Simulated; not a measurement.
# Magnetic transition of CdCr₂Se₄ from computed couplings

CdCr₂Se₄ in the cubic space group Fd3̄m, a = 10.740 Å. Exchange couplings were calculated with the PBE+U functional (a plane-wave cutoff of 420 eV and 6 × 6 × 6 k-points), with U = 3.5 eV on Cr d, in the ferromagnetic state. A classical Heisenberg model with these couplings (pairs out to 7.6 Å, 864 spins in a periodic cell) was then sampled by Monte Carlo. The order parameter is 1 when all spins follow the pattern of the state that the couplings come from.

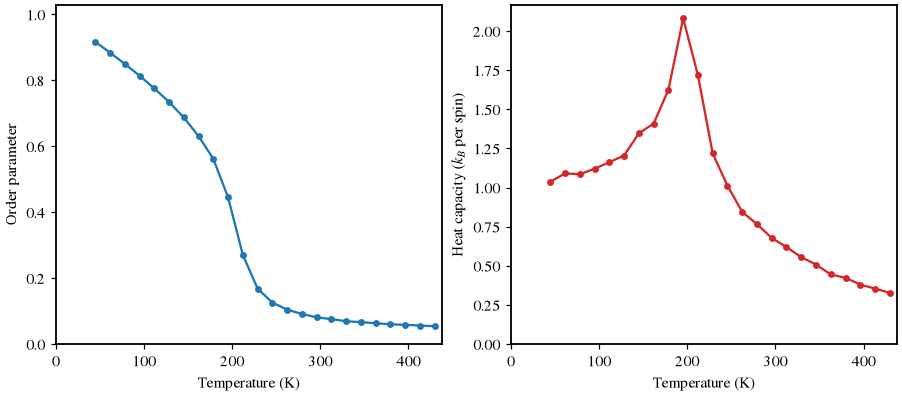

**Read the transition temperature off the plots.** The heat capacity is highest at 195 K, and the order parameter falls through one half at 188 K.

**Mean-field theory with the same couplings gives 374 K. How far is that from the simulation, and why?** It lies 91 % above the peak. Mean-field theory leaves out fluctuations; the small cell also moves the peak down by a few per cent.

The heat capacity tends to about 1 k_B per spin at low temperature, as it must for classical spins; real, quantum spins freeze out and it goes to zero. The measured Curie temperature is about 129 K (arXiv:0907.5087); the peak computed here lies 52 % above it.

Cost of the run (SCF, exchange couplings and bands, from a saved state, PBE+U, spin-polarised, Cr2CdSe4, 14 atoms, k-mesh 6×6×6, cutoff 420 eV): 31 min of wall time on 8 threads of Arm Neoverse V2, shared host. The earlier runs whose files it reads are not counted.
